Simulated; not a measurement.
**Geometry relaxation, with input and output: BSiH₄Cl (part 1 of 2)**

System: BSiH₄Cl.
Method: RKS PBE-D4/def2-SVP.

Figures and captions count atoms from 1; the log counts them from 0 in places.

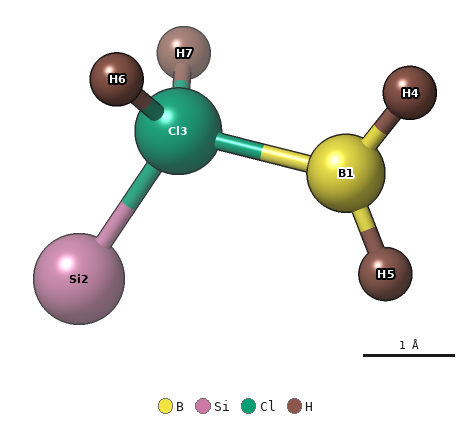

**Figure 1.** The starting structure (ball-and-stick view, seen at a tilt; atoms are numbered from 1 in the order of the input). Bond lengths as drawn: B–Cl 2.00 Å, B–H 1.19 to 1.20 Å, Cl–H 1.33 Å and Cl–Si 2.06 Å.

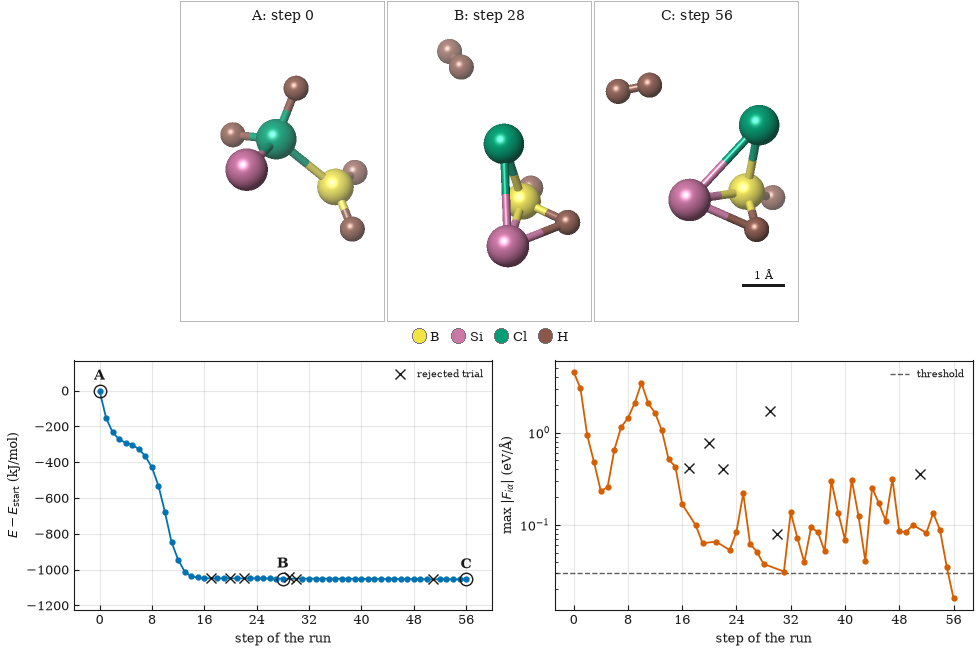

**Figure 2.** Frames of the relaxation (ball-and-stick view, seen at a tilt) above the curves, on which the letters mark them (the first geometry is step 0 here and step 1 in the log).

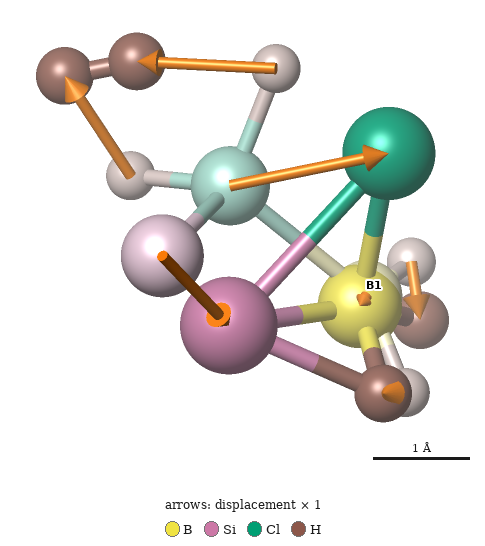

**Figure 3.** Start (faint) and end (solid) with the displacements as orange arrows, at true length (ball-and-stick view, seen at a tilt). The two geometries are laid on each other by the best rigid fit. Over 56 geometry steps the energy falls by 1054.1 kJ/mol. The largest force component goes from 4.6 to 0.016 eV/Å. The line search rejected the trial steps at points 17, 20, 22, 29, 30, 51 (counted from 0) and went back. The atom that moves furthest after the best rigid fit is Cl3 (1.72 Å). By element the largest moves are Cl 1.72 Å, Si 1.59 Å, H 1.51 Å, B 0.15 Å. Distances before and after: Cl3–H7 1.330 → 3.521 Å, Si2–H5 3.604 → 1.789 Å, Cl3–H6 1.330 → 2.839 Å, B1–Si2 3.405 → 1.901 Å. New bonds form: B1–Si2 (3.40 → 1.90 Å), H6–H7 (2.16 → 0.77 Å). Bonds break: Cl3–H6 (1.33 → 2.84 Å), Cl3–H7 (1.33 → 3.52 Å). Among the angles that change: B1–Cl3–Si2 113.7° → 49.5°, Cl3–B1–H5 123.5° → 97.4°, H4–B1–H5 118.4° → 115.4°. (Atoms are counted from 1 in the order of the input.)

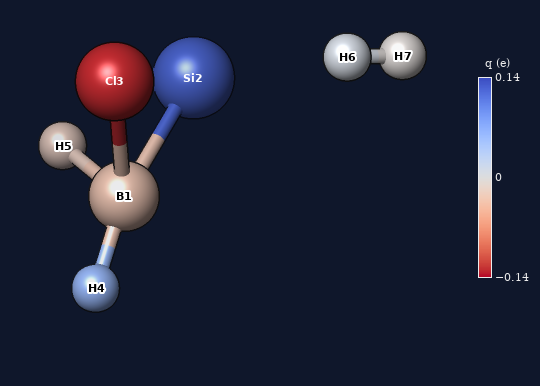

**Figure 4.** Mulliken charges, as the colour of each atom (ball-and-stick view, seen at a tilt; atoms are numbered from 1 in the order of the input). By element: B −0.03, Si +0.12, Cl −0.13 and H −0.02 to +0.06 e.

These pictures come from the run below.

Input file:
```yaml
crystal:
  periodic: [false, false, false]
  atoms:
    - {symbol: B, position_ang: [-1.037516, 0.030973, -0.669120]}
    - {symbol: Si, position_ang: [1.805979, 1.582367, 0.380460]}
    - {symbol: Cl, position_ang: [0.622150, -0.107672, 0.443651]}
    - {symbol: H, position_ang: [-1.781909, -0.905724, -0.690198]}
    - {symbol: H, position_ang: [-1.322302, 0.996144, -1.310071]}
    - {symbol: H, position_ang: [0.299024, -0.319823, 1.716240]}
    - {symbol: H, position_ang: [1.364685, -1.129474, 0.027162]}
basis:
  gaussian: {orbitals: def2-SVP}
hamiltonian: {xc: pbe, dispersion: d4}
relax: {f_tol: 0.03, max_steps: 250}
```

Command:
```bash
dft run in.yaml --threads 2 --pin off --events-out ev --progress --plain --max-ram 4352MiB
```

Output:
```
Functional definition: PBE
  name "PBE"
  cite "Perdew, Burke & Ernzerhof, Phys. Rev. Lett. 77, 3865 (1996) doi:10.1103/PhysRevLett.77.3865"
  parent pbe
  parameter kappa = 0.804
  parameter beta = 0.06672455060314922
  exchange = pbe_x(kappa = kappa, mu = beta*pi^2/3)
  correlation = pbe_c(beta = beta)
777 factors; their error is unknown
mean field evaluation 1: about -21094.7978 eV, gradient 5.9e1 eV
mean field evaluation 2: about -20936.1324 eV, gradient 1.3e2 eV
mean field evaluation 4: about -21085.7757 eV, gradient 6.9e1 eV
mean field evaluation 8: about -21111.0507 eV, gradient 6.0e0 eV
mean field evaluation 16: about -21111.2282 eV, gradient 2.2e-1 eV
mean field evaluation 32: about -21110.7555 eV, gradient 4.9e0 eV
mean field evaluation 64: about -21108.3415 eV, gradient 6.9e0 eV
mean field -21111.18027209 eV, -775.8215653274 hartree, gradient 8.2e-6 eV, S^2 0.000000; 6 other end points of the search recorded, 0 dependent functions left out
the calculation of the forces begins
reference -21111.18030840 eV, -775.8215666618 hartree; 20, 20 occupied and 50, 50 virtual orbitals, 777 factors
relax step   1: F+E_penalty+E_count = -21111.33537332 eV  Δ(F+E_penalty+E_count) = +0.000e0 eV  max|allowed force component| = 4.561e0 eV/Å  Δτ_max = 0.0000 Å  (245 SCF iters, accepted)
these checks for a lower state are left out or cut short: starts, cluster_reference, orbital_swaps, neighbouring_geometries, increment
777 factors; their error is unknown
mean field -21112.76406674 eV, -775.8797687072 hartree, gradient 2.0e-5 eV, S^2 0.000000; 0 other end points of the search recorded, 0 dependent functions left out
[... from here on the field's lines of each further geometry are left out, up to the last ...]
relax step   2: F+E_penalty+E_count = -21112.91715273 eV  Δ(F+E_penalty+E_count) = -1.582e0 eV  max|allowed force component| = 3.024e0 eV/Å  Δτ_max = 0.1947 Å  (45 SCF iters, accepted)
relax step   3: F+E_penalty+E_count = -21113.74948423 eV  Δ(F+E_penalty+E_count) = -8.323e-1 eV  max|allowed force component| = 9.342e-1 eV/Å  Δτ_max = 0.1954 Å  (41 SCF iters, accepted)
relax step   4: F+E_penalty+E_count = -21114.15015155 eV  Δ(F+E_penalty+E_count) = -4.007e-1 eV  max|allowed force component| = 4.800e-1 eV/Å  Δτ_max = 0.1942 Å  (41 SCF iters, accepted)
relax step   5: F+E_penalty+E_count = -21114.35368125 eV  Δ(F+E_penalty+E_count) = -2.035e-1 eV  max|allowed force component| = 2.320e-1 eV/Å  Δτ_max = 0.1935 Å  (42 SCF iters, accepted)
relax step   6: F+E_penalty+E_count = -21114.48103753 eV  Δ(F+E_penalty+E_count) = -1.274e-1 eV  max|allowed force component| = 2.567e-1 eV/Å  Δτ_max = 0.1943 Å  (43 SCF iters, accepted)
relax step   7: F+E_penalty+E_count = -21114.70550434 eV  Δ(F+E_penalty+E_count) = -2.245e-1 eV  max|allowed force component| = 6.520e-1 eV/Å  Δτ_max = 0.1967 Å  (47 SCF iters, accepted)
relax step   8: F+E_penalty+E_count = -21115.13716182 eV  Δ(F+E_penalty+E_count) = -4.317e-1 eV  max|allowed force component| = 1.149e0 eV/Å  Δτ_max = 0.1950 Å  (45 SCF iters, accepted)
relax step   9: F+E_penalty+E_count = -21115.78037715 eV  Δ(F+E_penalty+E_count) = -6.432e-1 eV  max|allowed force component| = 1.435e0 eV/Å  Δτ_max = 0.1947 Å  (38 SCF iters, accepted)
relax step  10: F+E_penalty+E_count = -21116.84100570 eV  Δ(F+E_penalty+E_count) = -1.061e0 eV  max|allowed force component| = 2.098e0 eV/Å  Δτ_max = 0.1942 Å  (40 SCF iters, accepted)
relax step  11: F+E_penalty+E_count = -21118.38473321 eV  Δ(F+E_penalty+E_count) = -1.544e0 eV  max|allowed force component| = 3.467e0 eV/Å  Δτ_max = 0.1949 Å  (36 SCF iters, accepted)
relax step  12: F+E_penalty+E_count = -21120.11439066 eV  Δ(F+E_penalty+E_count) = -1.730e0 eV  max|allowed force component| = 2.069e0 eV/Å  Δτ_max = 0.1950 Å  (31 SCF iters, accepted)
relax step  13: F+E_penalty+E_count = -21121.11655273 eV  Δ(F+E_penalty+E_count) = -1.002e0 eV  max|allowed force component| = 1.638e0 eV/Å  Δτ_max = 0.2000 Å  (33 SCF iters, accepted)
relax step  14: F+E_penalty+E_count = -21121.81419551 eV  Δ(F+E_penalty+E_count) = -6.976e-1 eV  max|allowed force component| = 1.054e0 eV/Å  Δτ_max = 0.1922 Å  (33 SCF iters, accepted)
relax step  15: F+E_penalty+E_count = -21122.07959092 eV  Δ(F+E_penalty+E_count) = -2.654e-1 eV  max|allowed force component| = 5.118e-1 eV/Å  Δτ_max = 0.1967 Å  (30 SCF iters, accepted)
relax step  16: F+E_penalty+E_count = -21122.14951428 eV  Δ(F+E_penalty+E_count) = -6.992e-2 eV  max|allowed force component| = 4.264e-1 eV/Å  Δτ_max = 0.1947 Å  (27 SCF iters, accepted)
relax step  17: F+E_penalty+E_count = -21122.19457974 eV  Δ(F+E_penalty+E_count) = -4.507e-2 eV  max|allowed force component| = 1.674e-1 eV/Å  Δτ_max = 0.1999 Å  (27 SCF iters, accepted)
relax step  18: F+E_penalty+E_count = -21122.15342142 eV  Δ(F+E_penalty+E_count) = +4.116e-2 eV  max|allowed force component| = 4.107e-1 eV/Å  Δτ_max = 0.1114 Å  (28 SCF iters, rejected (line search))
relax step  19: F+E_penalty+E_count = -21122.19831104 eV  Δ(F+E_penalty+E_count) = -3.731e-3 eV  max|allowed force component| = 9.867e-2 eV/Å  Δτ_max = 0.0504 Å  (27 SCF iters, accepted)
relax step  20: F+E_penalty+E_count = -21122.19871780 eV  Δ(F+E_penalty+E_count) = -4.068e-4 eV  max|allowed force component| = 6.322e-2 eV/Å  Δτ_max = 0.0175 Å  (30 SCF iters, accepted)
relax step  21: F+E_penalty+E_count = -21122.18250387 eV  Δ(F+E_penalty+E_count) = +1.621e-2 eV  max|allowed force component| = 7.751e-1 eV/Å  Δτ_max = 0.1465 Å  (28 SCF iters, rejected (line search))
relax step  22: F+E_penalty+E_count = -21122.20076985 eV  Δ(F+E_penalty+E_count) = -2.052e-3 eV  max|allowed force component| = 6.571e-2 eV/Å  Δτ_max = 0.0732 Å  (29 SCF iters, accepted)
relax step  23: F+E_penalty+E_count = -21122.19850692 eV  Δ(F+E_penalty+E_count) = +2.263e-3 eV  max|allowed force component| = 4.061e-1 eV/Å  Δτ_max = 0.0736 Å  (30 SCF iters, rejected (line search))
relax step  24: F+E_penalty+E_count = -21122.20196412 eV  Δ(F+E_penalty+E_count) = -1.194e-3 eV  max|allowed force component| = 5.337e-2 eV/Å  Δτ_max = 0.0368 Å  (30 SCF iters, accepted)
relax step  25: F+E_penalty+E_count = -21122.20320257 eV  Δ(F+E_penalty+E_count) = -1.238e-3 eV  max|allowed force component| = 8.397e-2 eV/Å  Δτ_max = 0.0371 Å  (30 SCF iters, accepted)
relax step  26: F+E_penalty+E_count = -21122.20445706 eV  Δ(F+E_penalty+E_count) = -1.254e-3 eV  max|allowed force component| = 2.197e-1 eV/Å  Δτ_max = 0.0555 Å  (30 SCF iters, accepted)
relax step  27: F+E_penalty+E_count = -21122.20901117 eV  Δ(F+E_penalty+E_count) = -4.554e-3 eV  max|allowed force component| = 6.266e-2 eV/Å  Δτ_max = 0.0844 Å  (30 SCF iters, accepted)
relax step  28: F+E_penalty+E_count = -21122.21401776 eV  Δ(F+E_penalty+E_count) = -5.007e-3 eV  max|allowed force component| = 5.103e-2 eV/Å  Δτ_max = 0.1265 Å  (29 SCF iters, accepted)
relax step  29: F+E_penalty+E_count = -21122.21733090 eV  Δ(F+E_penalty+E_count) = -3.313e-3 eV  max|allowed force component| = 3.768e-2 eV/Å  Δτ_max = 0.1137 Å  (28 SCF iters, accepted)
relax step  30: F+E_penalty+E_count = -21122.13563850 eV  Δ(F+E_penalty+E_count) = +8.169e-2 eV  max|allowed force component| = 1.732e0 eV/Å  Δτ_max = 0.1952 Å  (29 SCF iters, rejected (line search))
relax step  31: F+E_penalty+E_count = -21122.21716617 eV  Δ(F+E_penalty+E_count) = +1.647e-4 eV  max|allowed force component| = 8.055e-2 eV/Å  Δτ_max = 0.0695 Å  (28 SCF iters, rejected (line search))
relax step  32: F+E_penalty+E_count = -21122.21812418 eV  Δ(F+E_penalty+E_count) = -7.933e-4 eV  max|allowed force component| = 3.116e-2 eV/Å  Δτ_max = 0.0338 Å  (29 SCF iters, accepted)
relax step  33: F+E_penalty+E_count = -21122.21860422 eV  Δ(F+E_penalty+E_count) = -4.800e-4 eV  max|allowed force component| = 1.364e-1 eV/Å  Δτ_max = 0.0597 Å  (28 SCF iters, accepted)
relax step  34: F+E_penalty+E_count = -21122.21921104 eV  Δ(F+E_penalty+E_count) = -6.068e-4 eV  max|allowed force component| = 7.120e-2 eV/Å  Δτ_max = 0.0124 Å  (29 SCF iters, accepted)
relax step  35: F+E_penalty+E_count = -21122.22005245 eV  Δ(F+E_penalty+E_count) = -8.414e-4 eV  max|allowed force component| = 3.931e-2 eV/Å  Δτ_max = 0.0651 Å  (27 SCF iters, accepted)
relax step  36: F+E_penalty+E_count = -21122.22129785 eV  Δ(F+E_penalty+E_count) = -1.245e-3 eV  max|allowed force component| = 9.372e-2 eV/Å  Δτ_max = 0.1417 Å  (28 SCF iters, accepted)
relax step  37: F+E_penalty+E_count = -21122.22247317 eV  Δ(F+E_penalty+E_count) = -1.175e-3 eV  max|allowed force component| = 8.362e-2 eV/Å  Δτ_max = 0.0377 Å  (28 SCF iters, accepted)
relax step  38: F+E_penalty+E_count = -21122.22431267 eV  Δ(F+E_penalty+E_count) = -1.840e-3 eV  max|allowed force component| = 5.166e-2 eV/Å  Δτ_max = 0.0630 Å  (27 SCF iters, accepted)
relax step  39: F+E_penalty+E_count = -21122.22438702 eV  Δ(F+E_penalty+E_count) = -7.435e-5 eV  max|allowed force component| = 2.979e-1 eV/Å  Δτ_max = 0.1966 Å  (29 SCF iters, accepted)
relax step  40: F+E_penalty+E_count = -21122.22802283 eV  Δ(F+E_penalty+E_count) = -3.636e-3 eV  max|allowed force component| = 1.348e-1 eV/Å  Δτ_max = 0.0252 Å  (29 SCF iters, accepted)
relax step  41: F+E_penalty+E_count = -21122.22973103 eV  Δ(F+E_penalty+E_count) = -1.708e-3 eV  max|allowed force component| = 6.916e-2 eV/Å  Δτ_max = 0.0685 Å  (28 SCF iters, accepted)
relax step  42: F+E_penalty+E_count = -21122.23025686 eV  Δ(F+E_penalty+E_count) = -5.258e-4 eV  max|allowed force component| = 3.093e-1 eV/Å  Δτ_max = 0.1953 Å  (28 SCF iters, accepted)
relax step  43: F+E_penalty+E_count = -21122.23393462 eV  Δ(F+E_penalty+E_count) = -3.678e-3 eV  max|allowed force component| = 1.237e-1 eV/Å  Δτ_max = 0.0237 Å  (28 SCF iters, accepted)
relax step  44: F+E_penalty+E_count = -21122.23709691 eV  Δ(F+E_penalty+E_count) = -3.162e-3 eV  max|allowed force component| = 4.044e-2 eV/Å  Δτ_max = 0.0745 Å  (28 SCF iters, accepted)
relax step  45: F+E_penalty+E_count = -21122.23890073 eV  Δ(F+E_penalty+E_count) = -1.804e-3 eV  max|allowed force component| = 2.521e-1 eV/Å  Δτ_max = 0.1707 Å  (27 SCF iters, accepted)
relax step  46: F+E_penalty+E_count = -21122.24125867 eV  Δ(F+E_penalty+E_count) = -2.358e-3 eV  max|allowed force component| = 1.707e-1 eV/Å  Δτ_max = 0.0325 Å  (28 SCF iters, accepted)
relax step  47: F+E_penalty+E_count = -21122.24451189 eV  Δ(F+E_penalty+E_count) = -3.253e-3 eV  max|allowed force component| = 1.112e-1 eV/Å  Δτ_max = 0.1367 Å  (28 SCF iters, accepted)
relax step  48: F+E_penalty+E_count = -21122.24552430 eV  Δ(F+E_penalty+E_count) = -1.012e-3 eV  max|allowed force component| = 3.144e-1 eV/Å  Δτ_max = 0.1729 Å  (28 SCF iters, accepted)
relax step  49: F+E_penalty+E_count = -21122.24942275 eV  Δ(F+E_penalty+E_count) = -3.898e-3 eV  max|allowed force component| = 8.486e-2 eV/Å  Δτ_max = 0.0233 Å  (28 SCF iters, accepted)
relax step  50: F+E_penalty+E_count = -21122.25052763 eV  Δ(F+E_penalty+E_count) = -1.105e-3 eV  max|allowed force component| = 8.334e-2 eV/Å  Δτ_max = 0.0679 Å  (27 SCF iters, accepted)
relax step  51: F+E_penalty+E_count = -21122.25439775 eV  Δ(F+E_penalty+E_count) = -3.870e-3 eV  max|allowed force component| = 9.945e-2 eV/Å  Δτ_max = 0.1396 Å  (27 SCF iters, accepted)
relax step  52: F+E_penalty+E_count = -21122.25068462 eV  Δ(F+E_penalty+E_count) = +3.713e-3 eV  max|allowed force component| = 3.570e-1 eV/Å  Δτ_max = 0.1952 Å  (28 SCF iters, rejected (line search))
relax step  53: F+E_penalty+E_count = -21122.25760106 eV  Δ(F+E_penalty+E_count) = -3.203e-3 eV  max|allowed force component| = 8.197e-2 eV/Å  Δτ_max = 0.0953 Å  (27 SCF iters, accepted)
relax step  54: F+E_penalty+E_count = -21122.25923400 eV  Δ(F+E_penalty+E_count) = -1.633e-3 eV  max|allowed force component| = 1.338e-1 eV/Å  Δτ_max = 0.0976 Å  (28 SCF iters, accepted)
relax step  55: F+E_penalty+E_count = -21122.26007549 eV  Δ(F+E_penalty+E_count) = -8.415e-4 eV  max|allowed force component| = 8.850e-2 eV/Å  Δτ_max = 0.0294 Å  (29 SCF iters, accepted)
relax step  56: F+E_penalty+E_count = -21122.26071223 eV  Δ(F+E_penalty+E_count) = -6.367e-4 eV  max|allowed force component| = 3.516e-2 eV/Å  Δτ_max = 0.0237 Å  (28 SCF iters, accepted)
the calculation of the forces begins
reference -21122.11239762 eV, -776.2233135306 hartree; 20, 20 occupied and 50, 50 virtual orbitals, 777 factors
relax step  57: F+E_penalty+E_count = -21122.26079948 eV  Δ(F+E_penalty+E_count) = -8.726e-5 eV  max|allowed force component| = 1.599e-2 eV/Å  Δτ_max = 0.0098 Å  (28 SCF iters, accepted)
777 factors; their error is unknown
mean field evaluation 480: about -21121.9011 eV, gradient 7.4e0 eV
mean field -21122.11236525 eV, -776.2233123410 hartree, gradient 1.2e-5 eV, S^2 0.000000; 1 other end points of the search recorded, 0 dependent functions left out
the calculation of the forces begins
reference -21122.11239762 eV, -776.2233135306 hartree; 20, 20 occupied and 50, 50 virtual orbitals, 777 factors
Total energy: -21122.26083185 eV, -776.2287683879 hartree
Atom 0 at    -0.871818     0.571551    -0.637070 Å, force     0.015993    -0.002978     0.002631 eV/Å
Atom 1 at     1.023243     0.533566    -0.783800 Å, force    -0.013431     0.000342     0.003502 eV/Å
Atom 2 at    -0.371460     0.784881     1.226310 Å, force    -0.000395    -0.000722    -0.004863 eV/Å
Atom 3 at    -2.035803     0.433715    -0.917110 Å, force    -0.001406     0.001397     0.000855 eV/Å
Atom 4 at    -0.294271     1.701725    -1.102532 Å, force    -0.000381     0.001302    -0.001481 eV/Å
Atom 5 at     1.021710    -1.688939     1.239356 Å, force    -0.000643     0.000109    -0.000352 eV/Å
Atom 6 at     1.478510    -2.189708     0.872968 Å, force     0.000264     0.000551    -0.000293 eV/Å
Dipole moment:     0.087553    -0.022619    -0.126244 e Å
```

Trajectory as extended XYZ (Å, eV, eV/Å), 30 of the 57 frames kept, from step=1 to step=57:
```
7
Properties=species:S:1:pos:R:3:forces:R:3 step=1 energy=-21111.33537
B    -1.0375    0.0310   -0.6691    0.0844  -0.3542   0.2223
Si    1.8060    1.5824    0.3805    0.9045   2.2388  -0.5022
Cl    0.6221   -0.1077    0.4437   -2.3991   4.5612  -3.6951
H    -1.7819   -0.9057   -0.6902    0.2328  -0.8109   0.5341
H    -1.3223    0.9961   -1.3101    0.9943   0.7732   0.2562
H     0.2990   -0.3198    1.7162   -1.2573  -2.1778   3.7327
H     1.3647   -1.1295    0.0272    1.4405  -4.2303  -0.5479
```

Run time: the run behind this (7 atoms in its input) took 41 s of wall time on 2 threads of Intel Xeon 6975P-C. The host was shared with other jobs. The program was a development build.
